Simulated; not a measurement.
# Ta2N: a test of stability by relaxation

Aim: for Ta2N, disturb the structure and relax it again.

Method: DFT PBE, scalar-relativistic, plane waves, PAW.

2 further runs of the same task are left out: 2 set aside as unsound or not needed.

## Step 1: Starting point

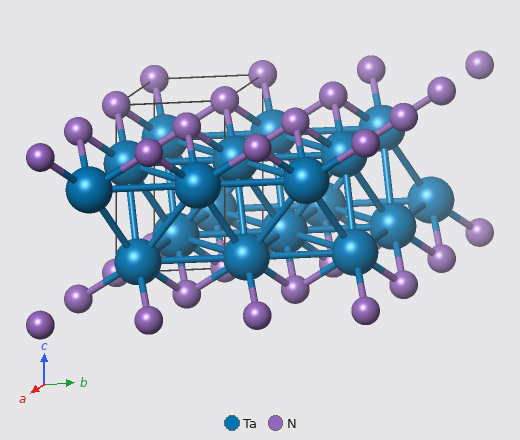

Start, viewed slightly off an axis; tantalum blue, nitrogen purple. 3×3×1 cells are drawn. Atoms on the faces are drawn again on the opposite ones.

Coordinates:

```cif
data_structure
_symmetry_space_group_name_H-M 'P-3m1'
_symmetry_Int_Tables_number 164
_cell_length_a 3.1011
_cell_length_b 3.1011
_cell_length_c 4.8819
_cell_angle_alpha 90.000
_cell_angle_beta 90.000
_cell_angle_gamma 120.000
_cell_volume 40.66
loop_
_atom_site_label
_atom_site_type_symbol
_atom_site_symmetry_multiplicity
_atom_site_Wyckoff_symbol
_atom_site_fract_x
_atom_site_fract_y
_atom_site_fract_z
_atom_site_occupancy
Ta1 Ta 2 d 0.66667 0.33333 0.74491 1
N1 N 1 a 0.00000 0.00000 0.00000 1
```

It goes back to an entry of the Materials Project, which need not be the stable form.

It is the result of an earlier relaxation at this level (volume 13.55 Å³/atom; gap on the mesh: none (metal)).

## Step 2: Zero of energy

Reference values: F = -20250.9194 eV; pressure 0.00 GPa; largest force 0.089 eV/Å; gap on the mesh none (metal). It was computed beforehand with the settings of the runs below.

## Step 3: Breaking the symmetry

All atoms moved at random, sigma 0.02 Å a component, cell strained at random, sigma 0.01. Displacements in the unstrained cell, with the mean shift removed:

```csv
atom,ux (Å),uy (Å),uz (Å)
Ta1,0.000,0.016,-0.021
Ta2,0.025,-0.031,0.016
N3,-0.025,0.015,0.005
```

Strain (xx, yy, zz, yz, xz, xy; engineering shear): (-0.0031, 0.0084, 0.0057, 0.0043, -0.0109, 0.0066).

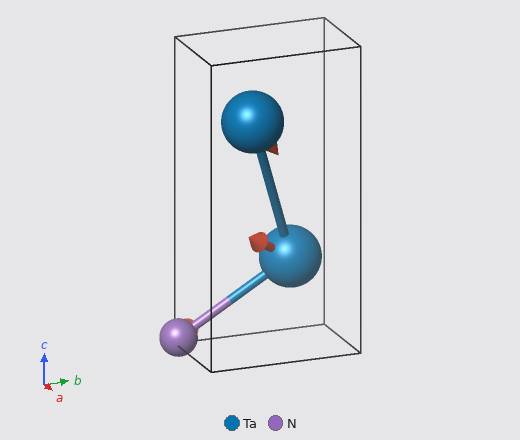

The displacements as arrows, enlarged. Each atom of the cell is drawn once.

## Step 4: The disturbed cell, one point

Contents of input.yaml:

```yaml
crystal:
  lattice:
    - [3.0915690586, 0.0101774345, -0.0169547852]
    - [-1.5369706125, 2.7032049656, 0.0142096004]
    - [-0.0266906347, 0.0104197644, 4.9096894267]
  atoms:
    - { symbol: Ta, position: [0.6697428115, 0.3394114503, 0.7405265564] }
    - { symbol: Ta, position: [0.3356813284, 0.6551198016, 0.258456046] }
    - { symbol: "N", position: [-0.0054241399, 0.0054687482, 0.0010173976] }
basis:
  ecutwfc: 420
kpoints:
  mp_grid: { grid: [12, 12, 8] }
hamiltonian:
  xc: pbe
scf:
  occupations: { method: gaussian, width: 0.15 }
output:
  forces: true
  stress: true
  eigenvalues: true
```

The run is started by

```sh
dft run input.yaml --threads 1 --pin off --max-ram 2560MiB --backend cpu --events-out ev --progress --plain --runs-dir out
```

The log of the run:

```text
Warning: RAYON_NUM_THREADS=1 ignored (pool sized by the plan → 1); use --threads N
Engine: dft, aarch64-unknown-linux-gnu
Pseudopotentials: kind: paw
Pseudopotential: Ta, paw, valence charge 13, recommended cutoff 420 eV (normal), Ta.paw
Pseudopotential: N, paw, valence charge 5, recommended cutoff 420 eV (normal), N.paw
Functional definition: PBE
  parameter kappa = 0.804
  parameter beta = 0.06672455060314922
  exchange = pbe_x(kappa = kappa, mu = beta*pi^2/3)
  correlation = pbe_c(beta = beta)
Crystal: 3 atoms, lattice volume = 41.106 Å³
Basis set: ecut = 420 eV, 793 PW (Γ), exchange–correlation on 48×48×72 points (8 copies of the dense FFT grid, shifted against one another)
Bands: 20, of which v1, the nominal top of the filled ones, is band 16 counted from 1 (15 counted from 0)
Symmetry: 1 space group operations
Space group: P1 (ITA 1), of the structure as read, at distance tolerance 3.5e-5 Å
k-points: 580 of 1152 (time reversal used)
Non-local potential: Ta, projectors of the file, l = 0: 3, l = 1: 2, l = 2: 2, l = 3: 1
Non-local potential: N, projectors of the file, l = 0: 2, l = 1: 2, l = 2: 1
PAW form: soft (Blöchl's): semilocal exchange-correlation on the pseudo side does not see the compensation charge
PAW one-centre angular grid: Ta, 590 points (default); XC on 64 Gauss nodes
PAW one-centre angular grid: N, 110 points (default); XC on 64 Gauss nodes
Initial density: superposition of atomic densities (neutral atoms: chi_scale 0, normalization atom), corrected by the library's trained network
Initial wavefunctions: pseudopotential atomic-orbital guess
Functional: x = pbe(κ = 0.804, μ = 0.2195149727645171), c = pbe(β = 0.06672455060314922)
SCF iter   1: F=—  HF=-20250.884430 eV  |F-HF|=—  |Δ(HF+E_count)|=         —  Δρ=5.08e-3  dr2=9.51e-3  ethr=1.77e-3  ⟨swp⟩=5.0  Hψ=50756  notcnv=0
preconditioner: auto → Kerker (q_TF=auto, 2.603 Å⁻¹)  [metal: Δε(μ)=0.002 eV  Ē_g=8.238 eV  σ=0.150 eV  W_gap=0.01  n_scr=10 (ndim 8)  ℏωp=22.4 eV  f_vac=0.000  D(μ)=1.44/eV (n_scr^D=8)]
SCF iter   2: F=—  HF=-20250.883292 eV  |F-HF|=—  |Δ(HF+E_count)|=   1.14e-3  Δρ=3.15e-3  dr2=4.04e-3  ethr=3.07e-5  ⟨swp⟩=1.0  Hψ=16255  notcnv=0
SCF iter   3: F=—  HF=-20250.882774 eV  |F-HF|=—  |Δ(HF+E_count)|=   5.17e-4  Δρ=5.34e-4  dr2=2.10e-4  ethr=1.30e-5  ⟨swp⟩=2.0  Hψ=13844  notcnv=0
SCF iter   4: F=—  HF=-20250.882735 eV  |F-HF|=—  |Δ(HF+E_count)|=   3.89e-5  Δρ=2.51e-4  dr2=1.97e-5  ethr=6.78e-7  ⟨swp⟩=2.0  Hψ=15483  notcnv=0
SCF iter   5: F=—  HF=-20250.882742 eV  |F-HF|=—  |Δ(HF+E_count)|=   6.43e-6  Δρ=4.93e-5  dr2=1.49e-6  ethr=6.34e-8  ⟨swp⟩=2.0  Hψ=15843  notcnv=0
SCF iter   6: F=-20250.882742 eV  HF=-20250.882742 eV  |F-HF|=3.23e-8  |Δ(HF+E_count)|=   1.68e-7  Δρ=1.56e-5  dr2=8.29e-8  ethr=3.23e-10  ⟨swp⟩=4.6  Hψ=48005  notcnv=0
SCF 1 converged in 6 iterations: F = -20250.882742 eV  dr2 = 8.29e-8
SCF converged after 6 iterations
Free energy (F): -20250.882742 eV
Harris-Foulkes:  -20250.882742 eV  (|F-HF|=3.23e-8)
Internal energy: -20250.866610 eV  (E = F + TS)
E sigma→0 (E₀):  -20250.874676 eV
Entropy (-TS):   -0.016131 eV (-5.377 meV/atom)
Fermi energy:    19.456042 eV
--- Per-component energies (eV) ---
  E_band       = -183.309184
  E_kinetic    = 862.798601
  E_local      = -1241.299608  (includes V_loc(G=0)·N_el)
  E_nonlocal   = 73.251220
  E_hartree    = 426.192239
  E_xc         = -497.672589
  E_vxc        = -485.426705  (∫ρ·V_xc dr)
  E_paw        = -16920.326494  (= ΣΔE_a)
  E_vpaw       = -245.016179  (= ΣTr[D̂ρ^β])
  E_aug_tail   = 0.000386  (compensation charges beyond the density's cutoff)
  E_ewald      = -2953.810365
  E_smearing   = -0.016131  (= −TS)
  E_closure    = 0.000000  (closes the sum)
  Σ components = -20250.882742   (vs F -20250.882742, Δ=0.00e0)
--- Forces (eV/Å), atoms counted from 1 ---
  atom   1  Ta    -0.18441454     0.03743773     0.56647255
  atom   2  Ta    -0.22195659     0.22008793    -0.47458725
  atom   3  N      0.40637151    -0.25752458    -0.09196312
  max |Σ_I F_I| component: 7.78e-5 eV/Å
--- Stress (GPa, compression-positive) ---
       -2.081497      -1.410281       1.584215
       -1.410281      -5.221461      -0.479323
        1.584214      -0.479323      -2.895400
  P = ⅓ Tr σ = -3.3995 GPa (-33.995 kbar)
--- Band table (eV; the first three rows and the last of 580) ---
  k-point 0: bands = ["-49.1511", "-49.0768", "-16.1669", "-15.4580", "-15.4542", "-15.3554", "-15.3172", "-15.2377", "2.1679", "11.2028", "13.6316", "13.7565", "14.4332", "18.7064", "19.1087", "19.2863", "19.7036", "19.7978", "19.9342", "20.3596"]
  k-point 1: bands = ["-49.1485", "-49.0795", "-16.1341", "-15.4546", "-15.4498", "-15.3590", "-15.3228", "-15.2745", "2.1995", "11.0855", "13.6006", "13.7305", "14.6430", "18.3911", "18.9451", "19.2240", "19.7863", "19.9516", "20.0914", "20.7310"]
  k-point 2: bands = ["-49.1410", "-49.0870", "-16.0396", "-15.4458", "-15.4379", "-15.3850", "-15.3676", "-15.3310", "2.2772", "10.8313", "13.5293", "13.6693", "15.1806", "17.8710", "18.6305", "18.9000", "20.2546", "20.3954", "20.6606", "21.3020"]
  k-point 579: bands = ["-49.0796", "-49.0744", "-16.1301", "-16.0989", "-15.5581", "-15.5364", "-15.4793", "-15.4411", "2.9822", "11.0827", "12.8123", "13.5024", "16.2808", "17.2633", "17.4202", "19.0455", "20.0555", "22.9184", "23.2368", "23.4525"]
```

Wall time 35 s (1 thread of Arm Neoverse V2, shared host); peak memory 0.69 GiB.

## Step 5: Variant: mp_grid.grid [15, 15, 10], mixing.algorithm broyden, mixing.beta 0.05

input.yaml, as its differences from that of step 4:

```diff
@@ -12,3 +12,3 @@
 kpoints:
-  mp_grid: { grid: [12, 12, 8] }
+  mp_grid: { grid: [15, 15, 10] }
 hamiltonian:
@@ -17,5 +17,6 @@
   occupations: { method: gaussian, width: 0.15 }
+  mixing: { algorithm: broyden, beta: 0.05 }
 output:
   forces: true
+  eigenvalues: true
   stress: true
-  eigenvalues: true
```

The run is started by

```sh
dft run input.yaml --threads 1 --pin off --max-ram 2560MiB --backend cpu --events-out ev --progress --plain --runs-dir out
```

The log of the run:

```text
Warning: RAYON_NUM_THREADS=1 ignored (pool sized by the plan → 1); use --threads N
Engine: dft, aarch64-unknown-linux-gnu
Pseudopotentials: kind: paw
Pseudopotential: Ta, paw, valence charge 13, recommended cutoff 420 eV (normal), Ta.paw
Pseudopotential: N, paw, valence charge 5, recommended cutoff 420 eV (normal), N.paw
Functional definition: PBE
  parameter kappa = 0.804
  parameter beta = 0.06672455060314922
  exchange = pbe_x(kappa = kappa, mu = beta*pi^2/3)
  correlation = pbe_c(beta = beta)
Crystal: 3 atoms, lattice volume = 41.106 Å³
Basis set: ecut = 420 eV, 793 PW (Γ), exchange–correlation on 48×48×72 points (8 copies of the dense FFT grid, shifted against one another)
Bands: 20, of which v1, the nominal top of the filled ones, is band 16 counted from 1 (15 counted from 0)
Symmetry: 1 space group operations
Space group: P1 (ITA 1), of the structure as read, at distance tolerance 3.5e-5 Å
k-points: 1126 of 2250 (time reversal used)
Non-local potential: Ta, projectors of the file, l = 0: 3, l = 1: 2, l = 2: 2, l = 3: 1
Non-local potential: N, projectors of the file, l = 0: 2, l = 1: 2, l = 2: 1
PAW form: soft (Blöchl's): semilocal exchange-correlation on the pseudo side does not see the compensation charge
PAW one-centre angular grid: Ta, 590 points (default); XC on 64 Gauss nodes
PAW one-centre angular grid: N, 110 points (default); XC on 64 Gauss nodes
Initial density: superposition of atomic densities (neutral atoms: chi_scale 0, normalization atom), corrected by the library's trained network
Initial wavefunctions: pseudopotential atomic-orbital guess
Functional: x = pbe(κ = 0.804, μ = 0.2195149727645171), c = pbe(β = 0.06672455060314922)
SCF iter   1: F=—  HF=-20250.887205 eV  |F-HF|=—  |Δ(HF+E_count)|=         —  Δρ=5.06e-3  dr2=9.35e-3  ethr=1.77e-3  ⟨swp⟩=5.0  Hψ=98567  notcnv=0
preconditioner: auto → Kerker (q_TF=auto, 2.603 Å⁻¹)  [metal: Δε(μ)=0.002 eV  Ē_g=8.238 eV  σ=0.150 eV  W_gap=0.01  n_scr=10 (ndim 8)  ℏωp=22.4 eV  f_vac=0.000  D(μ)=1.25/eV (n_scr^D=8)]
SCF iter   2: F=—  HF=-20250.886604 eV  |F-HF|=—  |Δ(HF+E_count)|=   6.01e-4  Δρ=4.87e-3  dr2=8.94e-3  ethr=3.02e-5  ⟨swp⟩=1.0  Hψ=31562  notcnv=0  κ⁻¹=1.0e0(r=1)
SCF iter   3: F=—  HF=-20250.885799 eV  |F-HF|=—  |Δ(HF+E_count)|=   8.05e-4  Δρ=1.84e-3  dr2=1.40e-3  ethr=2.88e-5  ⟨swp⟩=2.3  Hψ=28161  notcnv=0  κ⁻¹=1.7e-3(r=2)
SCF iter   4: F=—  HF=-20250.885692 eV  |F-HF|=—  |Δ(HF+E_count)|=   1.06e-4  Δρ=1.44e-3  dr2=6.62e-4  ethr=4.51e-6  ⟨swp⟩=2.2  Hψ=27046  notcnv=0  κ⁻¹=9.2e-4(r=3)
SCF iter   5: F=—  HF=-20250.885548 eV  |F-HF|=—  |Δ(HF+E_count)|=   1.44e-4  Δρ=7.53e-4  dr2=1.24e-4  ethr=2.14e-6  ⟨swp⟩=2.0  Hψ=30157  notcnv=0  κ⁻¹=1.7e-5(r=4)
SCF iter   6: F=—  HF=-20250.885551 eV  |F-HF|=—  |Δ(HF+E_count)|=   2.85e-6  Δρ=4.63e-4  dr2=9.10e-5  ethr=4.01e-7  ⟨swp⟩=2.0  Hψ=27206  notcnv=0  κ⁻¹=1.6e-5(r=5)
SCF iter   7: F=—  HF=-20250.885546 eV  |F-HF|=—  |Δ(HF+E_count)|=   4.55e-6  Δρ=1.04e-4  dr2=2.80e-6  ethr=2.93e-7  ⟨swp⟩=2.4  Hψ=35433  notcnv=0  κ⁻¹=1.5e-7(r=6)
SCF iter   8: F=—  HF=-20250.885547 eV  |F-HF|=—  |Δ(HF+E_count)|=   8.91e-8  Δρ=1.06e-4  dr2=3.12e-6  ethr=9.04e-9  ⟨swp⟩=2.0  Hψ=30721  notcnv=0  κ⁻¹=1.4e-7(r=7)
SCF iter   9: F=—  HF=-20250.885546 eV  |F-HF|=—  |Δ(HF+E_count)|=   5.03e-7  Δρ=2.45e-5  dr2=2.37e-7  ethr=9.04e-9  ⟨swp⟩=2.0  Hψ=30722  notcnv=0  κ⁻¹=2.8e-8(r=8)
SCF iter  10: F=—  HF=-20250.885546 eV  |F-HF|=—  |Δ(HF+E_count)|=   1.93e-8  Δρ=1.67e-5  dr2=1.02e-7  ethr=3.23e-10  ⟨swp⟩=5.1  Hψ=74206  notcnv=0  κ⁻¹=2.5e-8(r=8)
SCF iter  11: F=-20250.885546 eV  HF=-20250.885546 eV  |F-HF|=6.81e-9  |Δ(HF+E_count)|=   6.91e-9  Δρ=7.29e-6  dr2=1.36e-8  ethr=3.23e-10  ⟨swp⟩=4.0  Hψ=70616  notcnv=0
SCF 1 converged in 11 iterations: F = -20250.885546 eV  dr2 = 1.36e-8
SCF converged after 11 iterations
Stability not checked: this state was not tested for a lower state beside it, because the mixer in use, unlike msr1, does not test its closes by its own steps (another_mixer; see scf.mixing.algorithm and scf.lower_state_search)
Free energy (F): -20250.885546 eV
Harris-Foulkes:  -20250.885546 eV  (|F-HF|=6.81e-9)
Internal energy: -20250.871489 eV  (E = F + TS)
E sigma→0 (E₀):  -20250.878517 eV
Entropy (-TS):   -0.014057 eV (-4.686 meV/atom)
Fermi energy:    19.461516 eV
--- Per-component energies (eV) ---
  E_band       = -183.322376
  E_kinetic    = 862.788468
  E_local      = -1241.284132  (includes V_loc(G=0)·N_el)
  E_nonlocal   = 73.249626
  E_hartree    = 426.182127
  E_xc         = -497.672328
  E_vxc        = -485.426441  (∫ρ·V_xc dr)
  E_paw        = -16920.325271  (= ΣΔE_a)
  E_vpaw       = -245.014708  (= ΣTr[D̂ρ^β])
  E_aug_tail   = 0.000386  (compensation charges beyond the density's cutoff)
  E_ewald      = -2953.810365
  E_smearing   = -0.014057  (= −TS)
  E_closure    = 0.000000  (closes the sum)
  Σ components = -20250.885546   (vs F -20250.885546, Δ=0.00e0)
--- Forces (eV/Å), atoms counted from 1 ---
  atom   1  Ta    -0.17569442     0.02650371     0.54403621
  atom   2  Ta    -0.23575531     0.23198997    -0.45019426
  atom   3  N      0.41144536    -0.25849102    -0.09385815
  max |Σ_I F_I| component: 1.62e-5 eV/Å
--- Stress (GPa, compression-positive) ---
       -2.088322      -1.404274       1.590735
       -1.404274      -5.377837      -0.491912
        1.590735      -0.491912      -2.791107
  P = ⅓ Tr σ = -3.4191 GPa (-34.191 kbar)
--- Band table (eV; the first three rows and the last of 1126) ---
  k-point 0: bands = ["-49.1516", "-49.0773", "-16.1671", "-15.4585", "-15.4548", "-15.3560", "-15.3178", "-15.2378", "2.1676", "11.2026", "13.6307", "13.7566", "14.4337", "18.7062", "19.1084", "19.2863", "19.7035", "19.7976", "19.9342", "20.3596"]
  k-point 1: bands = ["-49.1499", "-49.0790", "-16.1459", "-15.4563", "-15.4519", "-15.3583", "-15.3213", "-15.2616", "2.1882", "11.1251", "13.6104", "13.7396", "14.5702", "18.4858", "18.9975", "19.2675", "19.7424", "19.9172", "19.9939", "20.6227"]
  k-point 2: bands = ["-49.1450", "-49.0840", "-16.0843", "-15.4501", "-15.4438", "-15.3654", "-15.3409", "-15.3196", "2.2427", "10.9380", "13.5590", "13.6959", "14.9376", "18.0830", "18.7575", "19.0331", "20.0286", "20.1692", "20.4273", "21.0765"]
  k-point 1125: bands = ["-49.0934", "-49.0661", "-16.0607", "-15.8875", "-15.7358", "-15.6399", "-15.4613", "-15.4100", "2.9923", "11.2806", "12.9479", "13.2858", "15.2793", "16.6807", "17.8081", "20.2069", "21.3385", "22.5345", "23.2893", "23.5269"]
```

Wall time 98 s (1 thread of Arm Neoverse V2, shared host); peak memory 1.1 GiB.

```csv
run,ending,energy change,pressure (GPa),gap (eV),force (eV/Å),cycles,time
step 4,converged,0,-3.4,0.00,0.60,6,35 s
variant,converged,-0.9 meV/atom,-3.4,0.00,0.57,11,98 s
```

Changing the k-point mesh and mixing moves the energy by -0.9 meV/atom, and the largest force goes from 0.60 to 0.57 eV/Å. Sampling errors of the energy have no fixed sign. Cost: 11 SCF cycles against 6, 98 s against 35 s.

(Continued in part 2 of 2.)
